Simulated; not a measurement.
## PbO (Litharge): what the settings do to the optical spectrum

How far do the settings move the optical read-outs of PbO (Litharge)? The cell comes from an older database entry, whose edges can differ from later determinations, mostly by under a per cent.

Main program and level: unnamed code; DFT, PBE, plane-wave PAW, default files, scalar-relativistic, independent-particle optical response without local fields.

The database entry behind the starting cell differs from later determinations by our own check (an axis about 0.4 % long against later determinations), so it need not match the best structure at ambient conditions.

In doubt: masses and optical values from hybrid runs of this build are listed as unsure, which bears on optical spectra.

### 1. The structure

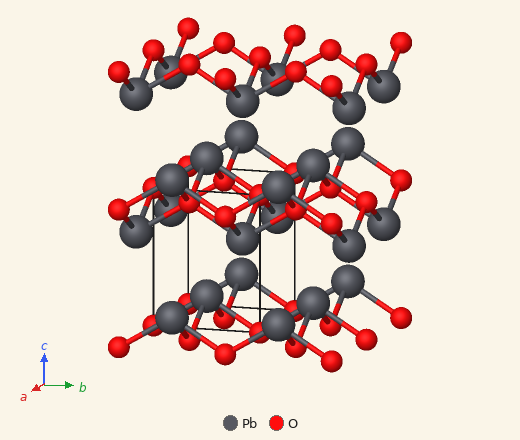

The cell as given, slightly off an axis (lead dark grey, oxygen red). 2×2×2 cells are drawn. Some periodic images of atoms are drawn too.

### 2. Spectrum

With the density converged, the vertical transitions are summed over the zone.

Input file input.yaml:

```yaml
crystal:
  lattice:
    - [3.99, 0.0, 0.0]
    - [0.0, 3.99, 0.0]
    - [0.0, 0.0, 5.01]
  atoms:
    - { symbol: Pb, position: [0.5, 0.0, 0.76] }
    - { symbol: Pb, position: [0.0, 0.5, 0.24] }
    - { symbol: O, position: [0.5, 0.5, 0.0] }
    - { symbol: O, position: [0.0, 0.0, 0.0] }
kpoints:
  mp_grid: { grid: [6, 6, 5] }
scf:
  occupations: { method: fixed }
hamiltonian:
  xc: pbe
  pseudopotentials: { kind: paw }
output:
  optics:
    e_range: [0, 20]
    de: 0.05
    sigma: 0.1
    nscf_kmesh: { grid: [8, 8, 6] }
    bands: { spectra_wanted_up_to: 20 }
```

Launch:

```bash
$ dft run input.yaml --threads 4 --pin off --max-ram 8192MiB --backend cpu --events-out ev --progress --plain --runs-dir out
```

Numbers of over 12 decimals in the logs are rounded to 6 here.

Output:

```text
[...]
Crystal: 4 atoms, lattice volume = 79.760 Å³
Basis set: ecut = 420 eV, 1569 PW (Γ)
Bands: 24, of which v1, the nominal top of the filled ones, is band 20 counted from 1 (19 counted from 0)
[...]
Space group: P4/nmm (ITA 129), of the structure as read, at distance tolerance 4.3e-5 Å
k-points: 30 of 180
[...]
preconditioner: auto → Resta (q_TF=auto, 2.432 Å⁻¹)  ε∞=4.0  [insulator: Δε(μ)=1.148 eV  Ē_g=15.281 eV  n_scr=18 (ndim 8)  ℏωp=26.3 eV  f_vac=0.035  ε∞_Penn≈4.0]
[...]
SCF 1 converged in 9 iterations: F = -24947.070484 eV  dr2 = 7.85e-12
[...]
SCF converged after 9 iterations
Free energy (F): -24947.070484 eV
[...]
Fermi energy:    8.472503 eV
[...]
(head of the table of spectra)
# eps_inf(xx yy zz) = 7.386735 7.386735 6.738391
# eps_inf_bands = all
# eps_inf_summed_bands(xx yy zz) = 7.297949 7.297949 6.646019
# eps_inf_completed(xx yy zz) = 7.386735 7.386735 6.738391
# k_sum = mesh_cells
# eps2_relative_error = 0.0005
# eps_inf_relative_error = 0.0038
# f_sum_n_eff(xx yy zz) = 32.847592 32.847592 32.447846 of n_electrons = 40.000000
# f_sum_n_eff_momentum_only(xx yy zz) = 20.447995 20.447995 20.332361
# n_bands = 62
# n_bands_set_by = photon_energy
# valid_up_to_ev = 29.629685
# evaluated_top_ev = 52.550000
# all_electron_strengths = true
# band_completion = completed
# lanczos_steps = 7
# wanted_up_to_ev = 20.000000
# change_inside_cells = 0.0007 (estimated)
```

Run time: 23 s. Hardware: 4 threads of Arm Neoverse V2, shared host; peak memory 1.1 GiB.

Read-outs, printed or worked out from the files:

| Property | Result |
| --- | --- |
| electronic dielectric constant ε∞, mean over x, y and z (by symmetry where fewer were run) | 7.171 |
| absorption onset, first axis (α over 10⁴ cm⁻¹, or the direct gap if that lies higher) | 2.142 eV |
| main peak of Im epsilon, first axis | 3.761 eV |
| photocurrent from vertical transitions in a film 500 nm thick on a perfect mirror (two passes), AM1.5G, no front reflection, all carriers collected | 11.33 mA/cm² |
| least direct gap on the mesh | 2.110 eV |
| bands summed | 62 |
| spectra valid up to | 29.63 eV |
| program's estimate of the k-sum error in Im epsilon | 0.05 % |
| electrons in the f-sum | 32.85 |

The Im ε has structure finer than the step of the table below, so its rows give means over 1 eV, whole bins alone (the curve runs from 0 to 20 eV). Peaks (eV: height): E ∥ x or y 3.8: 15.9; E ∥ z 4.5: 15.6, 7.1: 7.01.

Table of Im ε by photon energy; means over each step:

```
photon energy (eV)  E ∥ x or y  E ∥ z
                 1           0      0
                 2       0.259  0.131
                 3        3.92   3.52
                 4        13.3   10.0
                 5        7.48   8.23
                 6        5.82   4.96
                 7        4.77   5.59
                 8        2.51   2.48
                 9        2.54   1.62
                10        2.85   2.04
                11        1.62   2.47
                12       0.899   1.14
                13       0.870  0.910
                14        1.13  0.680
                15        1.50   1.29
                16        1.12  0.781
                17       0.769  0.580
                18       0.881  0.756
                19       0.914   1.18
```

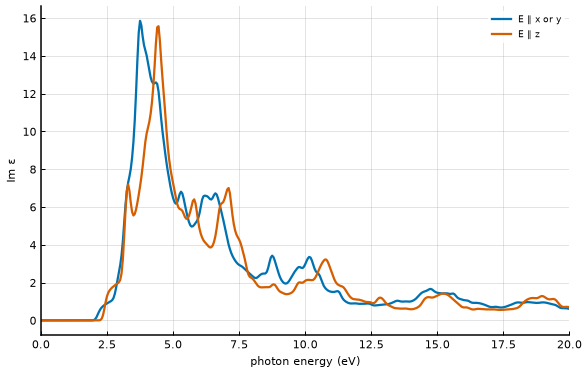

Im ε against photon energy.

### 3. Base functional on a coarse mesh, 5×5×4

To tell the functional's effect from that of the sum over k, the base functional is repeated as a sum at the points of a coarse mesh.

input.yaml, the sections that differ from step 2:

```yaml
kpoints:
  mp_grid: { grid: [4, 4, 3] }
scf:
  occupations: { method: fixed }
  n_extra_bands: 16
output:
  optics:
    e_range: [0, 12]
    de: 0.05
    sigma: 0.2
    nscf_kmesh: { grid: [5, 5, 4] }
    kdotp_interpolation: "off"
    bands: scf
# crystal, hamiltonian: as in step 2
```

Output:

```text
[...]
Crystal: 4 atoms, lattice volume = 79.760 Å³
Basis set: ecut = 420 eV, 1569 PW (Γ)
Bands: 36, of which v1, the nominal top of the filled ones, is band 20 counted from 1 (19 counted from 0)
[...]
k-points: 12 of 48
[...]
SCF 1 converged in 9 iterations: F = -24947.066220 eV  dr2 = 3.68e-12
[...]
SCF converged after 9 iterations
Free energy (F): -24947.066220 eV
[...]
Fermi energy:    8.473503 eV
[...]
(head of the table of spectra)
# eps_inf(xx yy zz) = 7.106555 7.106555 6.446375
# eps_inf_bands = summed_by_request
# eps_inf_summed_bands(xx yy zz) = 7.106555 7.106555 6.446375
# k_sum = mesh_points (output.optics.kdotp_interpolation: off)
# eps_inf_relative_error = 0.0117
# f_sum_n_eff(xx yy zz) = 18.127838 18.127838 17.364234 of n_electrons = 40.000000
# f_sum_n_eff_momentum_only(xx yy zz) = 13.780662 13.780662 13.243249
# n_bands = 36
# valid_up_to_ev = 15.590058
# evaluated_top_ev = 38.500000
# all_electron_strengths = true
```

The job ended after 2 s (4 threads; peak memory 0.32 GiB; 5.9 s of CPU time).

This step gave:

| Quantity | Value |
| --- | --- |
| electronic dielectric constant ε∞, mean over x, y and z (by symmetry where fewer were run) | 6.886 |
| least direct gap on the mesh | 2.428 eV |
| bands summed | 36 |
| spectra valid up to | 15.59 eV |
| electrons in the f-sum | 18.13 |

The sum runs over mesh points 0.31 Å⁻¹ apart with no interpolation, so peaks are partly noise of the mesh and static values carry its error.

The runs together, line E ∥ x or y. Im ε, E ∥ x or y against photon energy; read off at these points:

```
photon energy (eV)  base run  base functional on a coarse mesh, 5×5×4
               0.0         0                                        0
               2.0    0.0169                                        0
               3.8      15.6                                     16.1
               4.0      14.0                                     14.8
               6.0      5.66                                     6.36
               6.6      6.73                                     7.07
               8.0      2.35                                     3.73
              10.0      2.97                                     3.04
              12.0     0.882                                    0.753
              14.0      1.01                                        -
              16.0      1.07                                        -
              18.0     0.944                                        -
              20.0     0.610                                        -
```

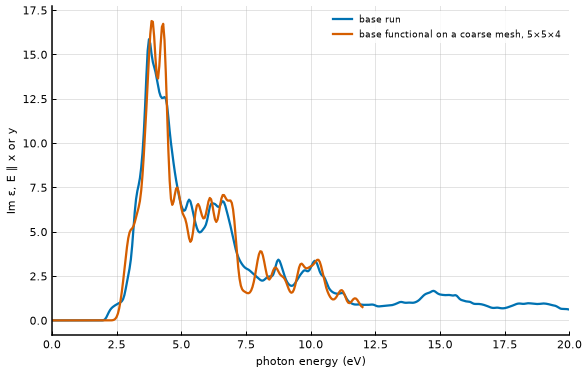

Im ε, E ∥ x or y against photon energy.

ε∞ goes from 7.17 to 6.89 and the least direct gap goes from 2.11 to 2.43 eV, in 8.6 % of the base run's time. The lines are 0.2 eV wide here and 0.1 eV there, which moves peaks by itself. This run lacks the estimate for the higher bands; the summed bands alone gave 7.08 in the other.

### 4. Hybrid HSE06

A hybrid functional mixes in exact exchange, which opens the gap towards quasiparticle values at a higher cost.

This step: DFT, HSE06, plane-wave PAW, default files, scalar-relativistic, independent-particle optical response without local fields.

Edit input.yaml of step 3 so:

```diff
@@ -16,3 +16,3 @@
 hamiltonian:
-  xc: pbe
+  xc: hse06
   pseudopotentials: { kind: paw }
@@ -24,3 +24,2 @@
     nscf_kmesh: { grid: [5, 5, 4] }
-    kdotp_interpolation: "off"
     bands: scf
```

Output:

```text
[...]
Crystal: 4 atoms, lattice volume = 79.760 Å³
Basis set: ecut = 420 eV, 1569 PW (Γ)
Bands: 36, of which v1, the nominal top of the filled ones, is band 20 counted from 1 (19 counted from 0)
[...]
k-points: 12 of 48
[...]
SCF 4 converged in 3 iterations: F = -24953.574227 eV  dr2 = 6.19e-12
[...]
Free energy (F): -24953.574227 eV
[...]
Fermi energy:    7.958244 eV
[...]
(head of the table of spectra)
# eps_inf(xx yy zz) = 5.476369 5.476369 5.041257
# eps_inf_bands = summed_by_request
# eps_inf_summed_bands(xx yy zz) = 5.476369 5.476369 5.041257
# k_sum = mesh_points (a hybrid's exchange is known at the k-points alone)
# f_sum_n_eff(xx yy zz) = 19.881781 19.881781 18.981826 of n_electrons = 40.000000
# f_sum_n_eff_momentum_only(xx yy zz) = 12.078946 12.078946 11.592273
# n_bands = 36
# valid_up_to_ev = 13.755153
# evaluated_top_ev = 41.850000
# all_electron_strengths = true
```

It took 5.6 min on 4 threads; peak memory 1.1 GiB; 21 min of CPU time.

Numbers from this step:

* electronic dielectric constant ε∞, mean over x, y and z (by symmetry where fewer were run): 5.331
* centre of weight of the strongest loss peak in the window: 9.826 eV
* least direct gap on the mesh: 3.290 eV
* spectra valid up to: 13.76 eV
* electrons in the f-sum: 19.88

The sum runs over mesh points 0.31 Å⁻¹ apart with no interpolation, so peaks are partly noise of the mesh and static values carry its error.

The Im ε, E ∥ x or y has structure finer than the step of the table below, so its rows give means over 0.5 eV, whole bins alone (the curve runs from 0 to 12 eV). Peaks (eV: height): yardstick 3.85: 16.9, 4.30: 16.7, 6.60: 7.07, 8.05: 3.90; hybrid HSE06 4.80: 16.7, 7.95: 6.45.

The runs together, line E ∥ x or y. The Im ε, E ∥ x or y by photon energy; means over each step:

```
photon energy (eV)  yardstick  hybrid HSE06
               2.0     9.1e-5             0
               2.5      0.521             0
               3.0       4.53        8.4e-5
               3.5       9.03         0.788
               4.0       15.4          3.42
               4.5       10.8          8.23
               5.0       6.44          12.4
               5.5       5.53          8.43
               6.0       6.29          5.67
               6.5       6.39          5.48
               7.0       5.49          3.61
               7.5       1.70          4.83
               8.0       3.20          5.96
               8.5       2.68          3.99
               9.0       2.21          1.58
               9.5       2.50          2.88
              10.0       3.09          2.45
              10.5       2.44          2.31
              11.0       1.41          2.23
              11.5       1.19          3.09
```

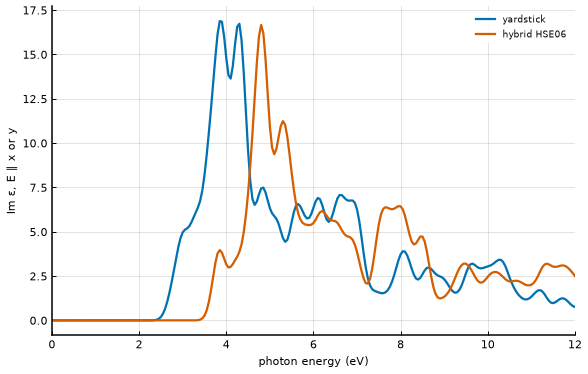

Im ε, E ∥ x or y against photon energy.

Against “base functional on a coarse mesh, 5×5×4”: ε∞ goes from 6.89 to 5.33 and the least direct gap goes from 2.43 to 3.29 eV, at 167 times that run's time.

### 5. Functional LDA

Another local or semilocal functional on the same cell shows how much of the result is the choice of functional.

This step: DFT, LDA, plane-wave PAW, default files, scalar-relativistic, independent-particle optical response without local fields.

Input file input.yaml:

```yaml
crystal:
  lattice:
    - [3.99, 0.0, 0.0]
    - [0.0, 3.99, 0.0]
    - [0.0, 0.0, 5.01]
  atoms:
    - { symbol: Pb, position: [0.5, 0.0, 0.76] }
    - { symbol: Pb, position: [0.0, 0.5, 0.24] }
    - { symbol: O, position: [0.5, 0.5, 0.0] }
    - { symbol: O, position: [0.0, 0.0, 0.0] }
kpoints:
  mp_grid: { grid: [6, 6, 5] }
scf:
  occupations: { method: fixed }
hamiltonian:
  xc: lda
  pseudopotentials: { kind: paw }
output:
  optics:
    e_range: [0, 20]
    de: 0.05
    sigma: 0.1
    nscf_kmesh: { grid: [8, 8, 6] }
    bands: { spectra_wanted_up_to: 20 }
```

Output:

```text
[...]
Crystal: 4 atoms, lattice volume = 79.760 Å³
Basis set: ecut = 420 eV, 1569 PW (Γ)
Bands: 24, of which v1, the nominal top of the filled ones, is band 20 counted from 1 (19 counted from 0)
[...]
k-points: 30 of 180
[...]
SCF 1 converged in 10 iterations: F = -24314.533109 eV  dr2 = 2.67e-12
[...]
SCF converged after 10 iterations
Free energy (F): -24314.533109 eV
[...]
Fermi energy:    8.024859 eV
[...]
(head of the table of spectra)
# eps_inf(xx yy zz) = 7.606547 7.606547 6.935414
# eps_inf_bands = all
# eps_inf_summed_bands(xx yy zz) = 7.517557 7.517557 6.842730
# eps_inf_completed(xx yy zz) = 7.606547 7.606547 6.935414
# k_sum = mesh_cells
# eps2_relative_error = 0.0004
# eps_inf_relative_error = 0.0038
# f_sum_n_eff(xx yy zz) = 32.852956 32.852956 32.447198 of n_electrons = 40.000000
# f_sum_n_eff_momentum_only(xx yy zz) = 20.541317 20.541317 20.422540
# n_bands = 62
# n_bands_set_by = photon_energy
# valid_up_to_ev = 29.462551
# evaluated_top_ev = 52.200000
# all_electron_strengths = true
# band_completion = completed
# lanczos_steps = 7
# wanted_up_to_ev = 20.000000
# change_inside_cells = 0.0006 (estimated)
```

It took 24 s on 4 threads; peak memory 1.1 GiB; 90 s of CPU time.

This step gave:

```
electronic dielectric constant ε∞, mean over x, y and z (by symmetry where fewer were run)                                                          : 7.383
absorption onset, first axis (α over 10⁴ cm⁻¹, or the direct gap if that lies higher)                                                               : 2.074 eV
main peak of Im epsilon, first axis                                                                                                                 : 3.697 eV
photocurrent from vertical transitions in a film 500 nm thick on a perfect mirror (two passes), AM1.5G, no front reflection, all carriers collected : 12.61 mA/cm²
least direct gap on the mesh                                                                                                                        : 2.044 eV
bands summed                                                                                                                                        : 62
spectra valid up to                                                                                                                                 : 29.46 eV
program's estimate of the k-sum error in Im epsilon                                                                                                 : 0.04 %
electrons in the f-sum                                                                                                                              : 32.85
```

The runs together, line E ∥ x or y. Im ε, E ∥ x or y against photon energy; read off at these points:

```
photon energy (eV)  base run  functional LDA
               1.0         0               0
               2.0    0.0169          0.0946
               3.0      2.93            3.63
               3.7      15.2            16.3
               3.8      15.6            15.4
               4.0      14.0            13.7
               5.0      6.48            6.26
               6.0      5.66            6.76
               6.6      6.73            6.63
               7.0      4.64            4.29
               8.0      2.35            2.32
               9.0      2.46            2.25
              10.0      2.97            3.45
              10.2      3.33            2.88
              11.0      1.51            1.52
              12.0     0.882           0.879
              13.0     0.841           0.897
              14.0      1.01            1.08
              15.0      1.46            1.53
              16.0      1.07            1.08
              17.0     0.713           0.717
              18.0     0.944           0.991
              19.0     0.954           0.912
              20.0     0.610           0.590
```

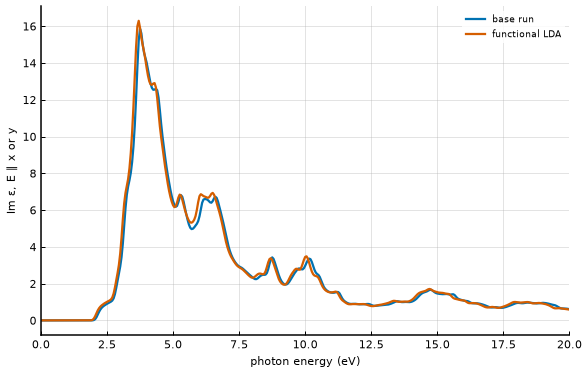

Im ε, E ∥ x or y, plotted against photon energy.

ε∞ goes from 7.17 to 7.38, the least direct gap goes from 2.11 to 2.04 eV, the onset goes from 2.14 to 2.07 eV and the main peak goes from 3.76 to 3.70 eV, at about the same cost.

### 6. Functional r2SCAN

r2SCAN is a meta-GGA; through the kinetic-energy density it tends to open gaps somewhat over a GGA.

This step: DFT, r2SCAN, plane-wave PAW, default files, scalar-relativistic, independent-particle optical response without local fields.

Edit input.yaml of step 5 so:

```diff
@@ -15,3 +15,3 @@
 hamiltonian:
-  xc: lda
+  xc: r2scan
   pseudopotentials: { kind: paw }
```

Output:

```text
[...]
Crystal: 4 atoms, lattice volume = 79.760 Å³
Basis set: ecut = 500 eV, 2051 PW (Γ), exchange–correlation on 120×120×160 points (64 copies of the dense FFT grid, shifted against one another)
Bands: 24, of which v1, the nominal top of the filled ones, is band 20 counted from 1 (19 counted from 0)
[...]
k-points: 30 of 180
[...]
SCF 1 converged in 10 iterations: F = -24978.642416 eV  dr2 = 8.13e-12
[...]
SCF converged after 10 iterations
Free energy (F): -24978.642416 eV
[...]
Fermi energy:    8.236802 eV
[...]
(head of the table of spectra)
# eps_inf(xx yy zz) = 6.501749 6.501749 5.993468
# eps_inf_bands = all
# eps_inf_summed_bands(xx yy zz) = 6.415980 6.415980 5.904008
# eps_inf_completed(xx yy zz) = 6.501749 6.501749 5.993468
# k_sum = mesh_cells
# eps2_relative_error = 0.0005
# eps_inf_relative_error = 0.0038
# f_sum_n_eff(xx yy zz) = 34.127752 34.127752 33.664214 of n_electrons = 40.000000
# f_sum_n_eff_momentum_only(xx yy zz) = 19.521588 19.521588 19.397835
# n_bands = 62
# n_bands_set_by = photon_energy
# valid_up_to_ev = 31.086760
# evaluated_top_ev = 54.800000
# all_electron_strengths = true
# band_completion = completed
# lanczos_steps = 7
# wanted_up_to_ev = 20.000000
# change_inside_cells = 0.0007 (estimated)
```

Wall time 38 s (4 threads); peak memory 1.4 GiB; 2.4 min of CPU time.

Numbers from this step:

| Quantity | Value |
| --- | --- |
| electronic dielectric constant ε∞, mean over x, y and z (by symmetry where fewer were run) | 6.332 |
| absorption onset, first axis (α over 10⁴ cm⁻¹, or the direct gap if that lies higher) | 2.561 eV |
| main peak of Im epsilon, first axis | 4.158 eV |
| photocurrent from vertical transitions in a film 500 nm thick on a perfect mirror (two passes), AM1.5G, no front reflection, all carriers collected | 5.283 mA/cm² |
| least direct gap on the mesh | 2.528 eV |
| spectra valid up to | 31.09 eV |
| program's estimate of the k-sum error in Im epsilon | 0.05 % |
| electrons in the f-sum | 34.13 |

[end of part 1 of 2]

[Logs are printed without paths, hosts, clocks, repeated set-up lines and the standing remarks that a program may print on its own settings, such as how far it seeks lower states.]

[Hosts, paths, dates, database ids (printed as entryN), source tags and the programs' standing remarks are cut or masked in the printed files.]
